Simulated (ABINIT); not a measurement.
BeSe (F-43m), treated twice.

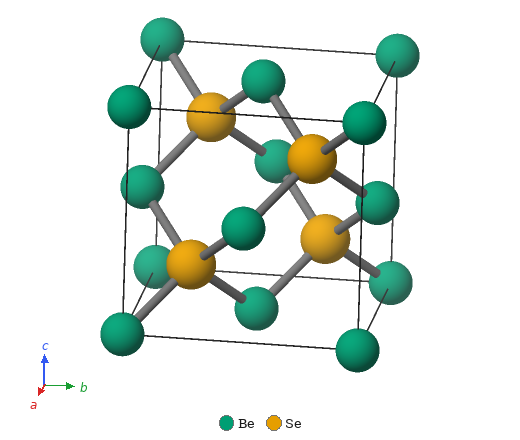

The structure (beryllium teal, selenium orange). Bonds to atoms that aren't drawn are left out. Some periodic images of atoms are drawn too.

The database entry behind the starting cell differs from later determinations by our own check (about 1.3 % short), so it need not match the best structure at ambient conditions.

```xyz
2
Lattice="0.0000 2.5350 2.5350 2.5350 0.0000 2.5350 2.5350 2.5350 0.0000" Properties=species:S:1:pos:R:3 pbc="T T T"
Be    0.0000    0.0000    0.0000
Se    1.2675    1.2675    1.2675
```

The cell and positions come from the Crystallography Open Database and are kept as given unless a step says otherwise.

The first (ABINIT, G0W0 on PBE, norm-conserving files, 4×4×4 mesh, 28 bands, screening to 87.1 eV, Godby-Needs plasmon pole) moved the gap on the mesh from 2.54 eV to 4.21 eV.

What gap does the second give (ABINIT, QSGW on PBE, norm-conserving files, 4×4×4 mesh, 28 bands, screening to 87.1 eV, Godby-Needs plasmon pole, carried to self-consistency)?

4.98 eV, that is +0.77 eV from the first. Updating levels and orbitals weakens the screening, and without vertex terms the gap overshoots.

The 4×4×4 mesh is coarse for this cell, which bears on the long-range parts of exchange and screening.

The norm-conserving file of at least one element keeps a d shell over frozen s and p shells of the same row. Exchange with those shells is missing from the self-energy, an error of 0.3 to 0.9 eV in cases checked, whose sign depends on which edge lies on those atoms.

Wall times in the study that this comes from, which may hold more runs than are used here (ABINIT, PBE, BeSe, 2 atoms, cutoff 39 Ha), all on 4 MPI ranks of Arm Neoverse V1, shared host:

| run | k-mesh | bands | screening cutoff | frequencies | runs | wall time |
| --- | --- | --- | --- | --- | --- | --- |
| SCF | 8×8×8 | – | – | – | 1 | 13 s |
| states at fixed density | 4×4×4 | 32 | – | – | 1 | 4.9 s |
| screening | 4×4×4 | 28 | 3.2 Ha | plasmon pole | 1 | 4.5 s |
| G0W0 self-energy | 4×4×4 | 28 | 3.2 Ha | plasmon pole | 1 | 2.7 s |
| QSGW self-energy, one cycle | 4×4×4 | 28 | 3.2 Ha | plasmon pole | 4 | 45 to 48 s each |
| screening, one cycle | 4×4×4 | 28 | 3.2 Ha | plasmon pole | 6 | 2.4 to 4.1 s each |

Each time is that of one step. Some steps read the files of earlier runs, which need not all be listed here.

[Paths, hosts, dates, memory and timing lines, banners, echoed tables and standing remarks are left out of the program output.]

[Logs are printed without paths, hosts, clocks, repeated set-up lines and the standing remarks that a program may print on its own settings, such as how far it seeks lower states.]

[Runs of the session that timed out or met a known fault of the program may be left out.]

[Hosts, paths, dates, database ids (printed as entryN), source tags and the programs' standing remarks are cut or masked in the printed files.]

[G0W0 gaps are taken among the corrected bands and points alone; a level outside them can change the order at an edge.]

[Where the unnamed code stands beside ABINIT at settings called matched, ABINIT's density can come from a denser mesh and the files from another edition; pairs whose starting gaps differed by over 0.03 eV were left out, so agreement reads better than it is.]
